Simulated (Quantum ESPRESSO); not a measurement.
# Bands by layer and vacuum level of bilayer GeS2, part 3 of 7

Aim: the bands that angle-resolved photoemission would see on bilayer GeS2, and the vacuum level.

Quantum ESPRESSO 7.5; DFT, PBEsol, plane waves, ultrasoft GBRV pseudopotentials, scalar-relativistic.

So far, gap on the k-mesh (eV): step 2 (the crystal that the slab is cut from) 1.04.

## Step 4: Self-consistent run

The self-consistent run comes first.

File scf.in:

```
&control
  calculation = 'scf'
  prefix = 'pes'
  outdir = './tmp'
  pseudo_dir = './pp'
  tprnfor = .true.
/
&system
  ibrav = 0
  nat = 6
  ntyp = 2
  ecutwfc = 40.0
  ecutrho = 200.0
  occupations = 'smearing'
  nbnd = 35
  smearing = 'fd'
  degauss = 0.00147
/
&electrons
  conv_thr = 6e-09
  mixing_beta = 0.3
  electron_maxstep = 120
  mixing_mode = 'local-TF'
/
ATOMIC_SPECIES
S 32.0600 s_pbesol_v1.4.uspp.F.UPF
Ge 72.6300 ge_pbesol_v1.4.uspp.F.UPF
CELL_PARAMETERS angstrom
 3.487349770 0.000000000 0.000000000
 0.000000000 3.487349770 0.000000000
 0.000000000 0.000000000 23.500186470
ATOMIC_POSITIONS crystal
S 0.500000000 0.000000000 0.669466360
Ge 0.500000000 0.500000000 0.609509020
S 0.000000000 0.500000000 0.549498480
S 0.500000000 0.000000000 0.450501520
Ge 0.000000000 0.000000000 0.390490980
S 0.000000000 0.500000000 0.330533640
K_POINTS automatic
8 8 1 0 0 0
```

Launch:

```
$ OMP_NUM_THREADS=1 mpirun -n 8 pw.x -nk 8 -in scf.in > scf.out
```

The log of the run:

```text
[banner, memory and clock lines left out]
Program PWSCF v.7.5 starts

          URL

     Message from routine setup:
     using ibrav=0 with symmetry is DISCOURAGED, use correct ibrav instead

     G-vector sticks info

     bravais-lattice index     =            0
     lattice parameter (alat)  =       6.5901  a.u.
     unit-cell volume          =    1928.6744 (a.u.)^3
     number of atoms/cell      =            6
     number of atomic types    =            2
     number of electrons       =        52.00
     number of Kohn-Sham states=           35
     kinetic-energy cutoff     =      40.0000  Ry
     charge density cutoff     =     200.0000  Ry
     scf convergence threshold =      6.0E-09
     mixing beta               =       0.3000
     number of iterations used =            8  local-TF  mixing
     Exchange-correlation= SLA  PW   PSX  PSC
                           (   1   4  10   8   0   0   0)

     celldm(1)=   6.590136  celldm(2)=   0.000000  celldm(3)=   0.000000
     celldm(4)=   0.000000  celldm(5)=   0.000000  celldm(6)=   0.000000

     crystal axes: (cart. coord. in units of alat)
               a(1) = (   1.000000   0.000000   0.000000 )
               a(2) = (   0.000000   1.000000   0.000000 )
               a(3) = (   0.000000   0.000000   6.738695 )

     reciprocal axes: (cart. coord. in units 2 pi/alat)
               b(1) = (  1.000000  0.000000  0.000000 )
               b(2) = (  0.000000  1.000000  0.000000 )
               b(3) = (  0.000000  0.000000  0.148397 )

     PseudoPot. # 1 for S  read from file:
     ./pp/s_pbesol_v1.4.uspp.F.UPF
     Pseudo is Ultrasoft + core correction, Zval =  6.0
     Generated by new atomic code, or converted to UPF format
     Using radial grid of  907 points,  6 beta functions with:
                l(1) =   0
                l(2) =   0
                l(3) =   1
                l(4) =   1
                l(5) =   2
                l(6) =   2
     Q(r) pseudized with  8 coefficients,  rinner =    1.300   1.300   1.300
                                                       1.300   1.300

     PseudoPot. # 2 for Ge read from file:
     ./pp/ge_pbesol_v1.4.uspp.F.UPF
     Pseudo is Ultrasoft + core correction, Zval = 14.0
     Generated by new atomic code, or converted to UPF format
     Using radial grid of  873 points,  6 beta functions with:
                l(1) =   0
                l(2) =   0
                l(3) =   1
                l(4) =   1
                l(5) =   2
                l(6) =   2
     Q(r) pseudized with  8 coefficients,  rinner =    1.400   1.400   1.400
                                                       1.400   1.400

     atomic species   valence    mass     pseudopotential
     S                 6.00    32.06000     S ( 1.00)
     Ge               14.00    72.63000     Ge( 1.00)

      8 Sym. Ops., with inversion, found ( 4 have fractional translation)

   Cartesian axes

     site n.     atom                  positions (alat units)
         1        S      tau(   1) = (   0.5000000   0.0000000   4.5113296  )
         2        Ge     tau(   2) = (   0.5000000   0.5000000   4.1072954  )
         3        S      tau(   3) = (   0.0000000   0.5000000   3.7029027  )
         4        S      tau(   4) = (   0.5000000   0.0000000   3.0357923  )
         5        Ge     tau(   5) = (   0.0000000   0.0000000   2.6313996  )
         6        S      tau(   6) = (   0.0000000   0.5000000   2.2273654  )

     number of k points=    25  Fermi-Dirac smearing, width (Ry)=  0.0015
                       cart. coord. in units 2pi/alat
        k(    1) = (   0.0000000   0.0000000   0.0000000), wk =   0.0312500
        k(    2) = (   0.0000000   0.1250000   0.0000000), wk =   0.0625000
        k(    3) = (   0.0000000   0.2500000   0.0000000), wk =   0.0625000
        k(    4) = (   0.0000000   0.3750000   0.0000000), wk =   0.0625000
        k(    5) = (   0.0000000  -0.5000000   0.0000000), wk =   0.0312500
        k(    6) = (   0.1250000   0.1250000   0.0000000), wk =   0.1250000
        k(    7) = (   0.1250000   0.2500000   0.0000000), wk =   0.1250000
        k(    8) = (   0.1250000   0.3750000   0.0000000), wk =   0.1250000
        k(    9) = (   0.1250000  -0.5000000   0.0000000), wk =   0.0625000
        k(   10) = (   0.2500000   0.2500000   0.0000000), wk =   0.1250000
        k(   11) = (   0.2500000   0.3750000   0.0000000), wk =   0.1250000
        k(   12) = (   0.2500000  -0.5000000   0.0000000), wk =   0.0625000
        k(   13) = (   0.3750000   0.3750000   0.0000000), wk =   0.1250000
        k(   14) = (   0.3750000  -0.5000000   0.0000000), wk =   0.0625000
        k(   15) = (  -0.5000000  -0.5000000   0.0000000), wk =   0.0312500
        k(   16) = (   0.1250000   0.0000000   0.0000000), wk =   0.0625000
        k(   17) = (   0.2500000   0.0000000   0.0000000), wk =   0.0625000
        k(   18) = (   0.3750000   0.0000000   0.0000000), wk =   0.0625000
        k(   19) = (  -0.5000000   0.0000000   0.0000000), wk =   0.0312500
        k(   20) = (   0.2500000   0.1250000   0.0000000), wk =   0.1250000
        k(   21) = (   0.3750000   0.1250000   0.0000000), wk =   0.1250000
        k(   22) = (  -0.5000000   0.1250000   0.0000000), wk =   0.0625000
        k(   23) = (   0.3750000   0.2500000   0.0000000), wk =   0.1250000
        k(   24) = (  -0.5000000   0.2500000   0.0000000), wk =   0.0625000
        k(   25) = (  -0.5000000   0.3750000   0.0000000), wk =   0.0625000

     Dense  grid:    91975 G-vectors     FFT dimensions: (  30,  30, 200)

     Smooth grid:    66019 G-vectors     FFT dimensions: (  30,  30, 180)

     Initial potential from superposition of free atoms

     starting charge      51.9982, renormalised to      52.0000

     negative rho (up, down):  2.158E-04 0.000E+00
     Starting wfcs are   34 randomized atomic wfcs +    1 random wfcs

     per-process dynamical memory:    92.8 Mb

     Self-consistent Calculation

     iteration #  1     ecut=    40.00 Ry     beta= 0.30
     Davidson diagonalization with overlap
     ethr =  1.00E-02,  avg # of iterations =  6.2

     Threshold (ethr) on eigenvalues was too large:
     Diagonalizing with lowered threshold

     Davidson diagonalization with overlap
     ethr =  4.26E-04,  avg # of iterations =  2.4

     negative rho (up, down):  4.190E-06 0.000E+00

     total energy              =    -522.58387471 Ry
     estimated scf accuracy    <       0.21649557 Ry

     iteration #  2     ecut=    40.00 Ry     beta= 0.30
     Davidson diagonalization with overlap
     ethr =  4.16E-04,  avg # of iterations =  1.0

[...]
Davidson diagonalization with overlap
     ethr =  1.80E-07,  avg # of iterations =  4.0

     negative rho (up, down):  2.071E-05 0.000E+00

     total energy              =    -522.54945784 Ry
     estimated scf accuracy    <       0.00000718 Ry

     iteration # 10     ecut=    40.00 Ry     beta= 0.30
     Davidson diagonalization with overlap
     ethr =  1.38E-08,  avg # of iterations =  2.9

     negative rho (up, down):  2.006E-05 0.000E+00

     total energy              =    -522.54947188 Ry
     estimated scf accuracy    <       0.00000464 Ry

     iteration # 11     ecut=    40.00 Ry     beta= 0.30
     Davidson diagonalization with overlap
     ethr =  8.93E-09,  avg # of iterations =  5.3

     negative rho (up, down):  2.249E-05 0.000E+00

     total energy              =    -522.54947307 Ry
     estimated scf accuracy    <       0.00000111 Ry

     iteration # 12     ecut=    40.00 Ry     beta= 0.30
     Davidson diagonalization with overlap
     ethr =  2.14E-09,  avg # of iterations =  2.0

     negative rho (up, down):  5.172E-05 0.000E+00

     total energy              =    -522.54947328 Ry
     estimated scf accuracy    <       0.00000018 Ry

     iteration # 13     ecut=    40.00 Ry     beta= 0.30
     Davidson diagonalization with overlap
     ethr =  3.53E-10,  avg # of iterations =  3.7

     negative rho (up, down):  5.688E-05 0.000E+00

     total energy              =    -522.54947332 Ry
     estimated scf accuracy    <       0.00000005 Ry

     iteration # 14     ecut=    40.00 Ry     beta= 0.30
     Davidson diagonalization with overlap
     ethr =  9.08E-11,  avg # of iterations =  3.1

     negative rho (up, down):  5.640E-05 0.000E+00

     total energy              =    -522.54947332 Ry
     estimated scf accuracy    <       0.00000003 Ry

     iteration # 15     ecut=    40.00 Ry     beta= 0.30
     Davidson diagonalization with overlap
     ethr =  5.09E-11,  avg # of iterations =  2.0

     negative rho (up, down):  5.691E-05 0.000E+00

     End of self-consistent calculation

          k = 0.0000 0.0000 0.0000 (  8305 PWs)   bands (ev):

   -25.5268 -25.5268 -25.5143 -25.5142 -25.5142 -25.5141 -25.4911 -25.4910
   -25.4460 -25.4460 -15.3737 -15.1732 -13.3693 -12.9689  -6.9956  -6.1960
    -3.8072  -3.6417  -3.5875  -3.4914  -3.0808  -1.9636  -1.2814  -0.9342
    -0.7839  -0.5979   0.7721   1.1997   1.4879   1.5776   4.6814   4.7679
     4.9337   5.2445   5.2922

          k = 0.0000 0.1250 0.0000 (  8273 PWs)   bands (ev):

   -25.5256 -25.5255 -25.5148 -25.5147 -25.5140 -25.5140 -25.4900 -25.4899
   -25.4470 -25.4470 -15.2466 -15.0440 -13.2917 -12.9365  -7.1041  -6.3863
    -4.3472  -4.2676  -3.7308  -3.4272  -3.1650  -2.0291  -1.6805  -1.0083
    -0.8666  -0.7417   1.0453   1.5285   2.2720   2.4718   4.4542   4.6194
     4.8765   5.2694   5.3892

          k = 0.0000 0.2500 0.0000 (  8269 PWs)   bands (ev):

   -25.5275 -25.5275 -25.5137 -25.5137 -25.5120 -25.5119 -25.4864 -25.4863
   -25.4494 -25.4494 -14.8910 -14.6875 -13.1006 -12.8806  -7.6743  -7.2093
    -5.0464  -4.8600  -3.6839  -3.5294  -3.2714  -2.4349  -2.2540  -1.4655
    -0.6943  -0.6320   1.0929   1.6436   3.5287   3.7233   4.2898   4.6196
     4.6769   5.2932   5.7916

          k = 0.0000 0.3750 0.0000 (  8210 PWs)   bands (ev):

   -25.5322 -25.5322 -25.5134 -25.5133 -25.5078 -25.5078 -25.4813 -25.4813
   -25.4519 -25.4519 -14.4083 -14.2384 -12.9313 -12.8889  -8.5013  -8.2554
    -5.2824  -4.8595  -4.2127  -3.2859  -3.1287  -2.9495  -2.5401  -1.7530
    -0.5100  -0.5028   1.0170   1.5467   3.5683   3.8306   4.4114   4.7360
     4.8273   5.1295   6.5664

          k = 0.0000-0.5000 0.0000 (  8246 PWs)   bands (ev):

[...]
4.7910   4.7910   7.1779

          k = 0.1250 0.1250 0.0000 (  8281 PWs)   bands (ev):

[...]
4.7743   5.0756   5.3588

          k = 0.1250 0.2500 0.0000 (  8264 PWs)   bands (ev):

[...]
4.6801   4.7416   5.9210

          k = 0.1250 0.3750 0.0000 (  8231 PWs)   bands (ev):

[...]
5.0187   5.1331   6.7084

          k = 0.1250-0.5000 0.0000 (  8210 PWs)   bands (ev):

[...]
4.7105   4.7105   7.1030

          k = 0.2500 0.2500 0.0000 (  8235 PWs)   bands (ev):

[...]
5.6234   5.6339   6.3318

          k = 0.2500 0.3750 0.0000 (  8230 PWs)   bands (ev):

[...]
6.2253   6.3282   6.4099

          k = 0.2500-0.5000 0.0000 (  8218 PWs)   bands (ev):

[...]
6.1558   6.1558   6.6390

          k = 0.3750 0.3750 0.0000 (  8210 PWs)   bands (ev):

[...]
5.9454   6.5290   6.8878

          k = 0.3750-0.5000 0.0000 (  8220 PWs)   bands (ev):

[...]
5.9791   5.9791   7.3056

          k =-0.5000-0.5000 0.0000 (  8236 PWs)   bands (ev):

[...]
5.8748   5.8748   7.4954

          k = 0.1250 0.0000 0.0000 (  8273 PWs)   bands (ev):

[...]
5.1190   5.2031   5.2205

          k = 0.2500 0.0000 0.0000 (  8269 PWs)   bands (ev):

[...]
5.0660   5.4717   5.5663

          k = 0.3750 0.0000 0.0000 (  8210 PWs)   bands (ev):

[...]
5.1233   5.1415   6.4094

          k =-0.5000 0.0000 0.0000 (  8246 PWs)   bands (ev):

[...]
4.9569   4.9569   6.9154

          k = 0.2500 0.1250 0.0000 (  8264 PWs)   bands (ev):

[...]
4.5821   5.4209   5.8082

          k = 0.3750 0.1250 0.0000 (  8231 PWs)   bands (ev):

[...]
5.0977   5.2737   6.5372

          k =-0.5000 0.1250 0.0000 (  8210 PWs)   bands (ev):

[...]
5.0012   5.0012   6.4681

          k = 0.3750 0.2500 0.0000 (  8230 PWs)   bands (ev):

[...]
6.1418   6.2836   6.3243

          k =-0.5000 0.2500 0.0000 (  8218 PWs)   bands (ev):

   -25.5337 -25.5337 -25.5244 -25.5244 -25.4891 -25.4891 -25.4778 -25.4778
   -25.4570 -25.4570 -13.4434 -13.4434 -12.8059 -12.8059  -8.9918  -8.9918
    -5.2986  -5.2986  -4.5746  -4.5746  -3.4632  -3.4632  -2.6334  -2.6334
    -1.7472  -1.7472   1.9499   1.9499   3.2425   3.2425   3.9300   3.9300
     6.0444   6.0445   6.4379

          k =-0.5000 0.3750 0.0000 (  8220 PWs)   bands (ev):

   -25.5332 -25.5332 -25.5305 -25.5305 -25.4798 -25.4798 -25.4760 -25.4760
   -25.4600 -25.4600 -12.8639 -12.8639 -12.6527 -12.6527  -9.5542  -9.5542
    -5.7540  -5.7540  -4.1750  -4.1750  -3.6200  -3.6200  -3.1372  -3.1372
    -2.1643  -2.1643   1.5588   1.5588   2.6729   2.6729   3.3333   3.3333
     6.0558   6.0558   7.1013

     the Fermi energy is     0.1215 ev

!    total energy              =    -522.54947330 Ry
     estimated scf accuracy    <          1.6E-09 Ry
     smearing contrib. (-TS)   =      -0.00000000 Ry
     internal energy E=F+TS    =    -522.54947330 Ry

     The total energy is F=E-TS. E is the sum of the following terms:
     one-electron contribution =   -2338.70032453 Ry
     hartree contribution      =    1192.28917855 Ry
     xc contribution           =    -148.67933736 Ry
     ewald contribution        =     772.54101004 Ry

     convergence has been achieved in  15 iterations

     negative rho (up, down):  5.691E-05 0.000E+00

     Forces acting on atoms (cartesian axes, Ry/au):

     atom    1 type  1   force =     0.00000000    0.00000000    0.00208335
     atom    2 type  2   force =     0.00000000    0.00000000    0.00188849
     atom    3 type  1   force =     0.00000000    0.00000000    0.00076266
     atom    4 type  1   force =     0.00000000    0.00000000   -0.00076266
     atom    5 type  2   force =     0.00000000    0.00000000   -0.00188849
     atom    6 type  1   force =     0.00000000    0.00000000   -0.00208335

     Total force =     0.004120     Total SCF correction =     0.000197

     XML data file, charge density, pseudopotentials, collected wavefunctions

                                        0.00s GPU  (     366 calls)
```

Wall time 74 s (8 MPI ranks of Arm Neoverse N1, shared host); 9.9 min of CPU time.

Numbers from this step:

```yaml
free_energy: -7109.6478 eV
fermi_energy: 0.1215 eV
gap_on_the_k_mesh: 1.208 eV
```

## Step 5: Planar potential and vacuum level

pp.x writes the bare plus Hartree potential and average.x takes its planar mean, whose flat part in the vacuum is the vacuum level.

File pp.in:

```
&inputpp
  prefix = 'pes'
  outdir = './tmp'
  filplot = 'v.dat'
  plot_num = 11
/
```

File average.in:

```
1
v.dat
1.0
400
3
3.779
```

Launch:

```
$ OMP_NUM_THREADS=1 pp.x -in pp.in > pp.out
$ OMP_NUM_THREADS=1 average.x < average.in > average.out
```

The log of the run:

```text
[banner, memory and clock lines left out]
Program POST-PROC v.7.5 starts

          URL

     ./tmp/pes.save/

     IMPORTANT: XC functional enforced from input :
     Exchange-correlation= PBESOL
                           (   1   4  10   8   0   0   0)
     Any further DFT definition will be discarded
     Please, verify this is what you really want

     G-vector sticks info

     negative rho (up, down):  5.691E-05 0.000E+00

     Calling punch_plot, plot_num =  11
     Writing data to file  v.dat
     Message from routine chdens:
     namelist plot not found or invalid, exiting
```

The job ended after 2.9 s (1 MPI rank).

Numbers from this step:

```yaml
ionisation_potential_upper_face: 5.669 eV
upper_vacuum_level_less_the_lowest_empty_level_kohn_sham_affinity: 4.461 eV
ionisation_potential_lower_face: 5.669 eV
```

The planar mean, electrostatic potential oscillates, so the rows of the table below give means over windows of 2.5 Å about each position, cut where the curve ends. Its maxima inside the range that stand out by 2 % of the span (Å: eV): 8.5: -3.69, 9.9: -3.71, 11.8: 3.91, 13.6: -3.71, 15.0: -3.69. Its minima: 7.8: -8.38, 9.2: -6.44, 10.6: -8.41, 12.9: -8.41, 14.3: -6.44, 15.7: -8.38.

From the valence-band maximum. Planar mean, electrostatic potential against z; means over each step:

```csv
z (Å),"planar mean, electrostatic potential (eV)"
0.0,5.67
2.5,5.67
5.0,5.63
7.5,-1.91
10.0,-5.44
12.5,-1.88
15.0,-5.68
17.5,4.79
20.0,5.67
22.5,5.67
```

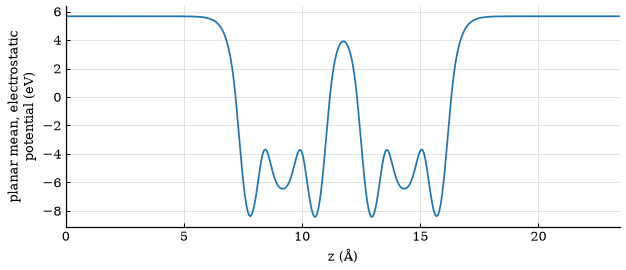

Planar mean, electrostatic potential, plotted against z.

(Part 3 of 7 ends here.)

[Logs are printed without paths, hosts, clocks, repeated set-up lines and the standing remarks that a program may print on its own settings, such as how far it seeks lower states.]

[Hosts, paths, dates, database ids (printed as entryN), source tags and the programs' standing remarks are cut or masked in the printed files.]

[Maps of the electrostatic potential energy from the unnamed code leave out the sawtooth potential of an applied field or a dipole correction, so their vacuum need not be flat; work functions include it.]
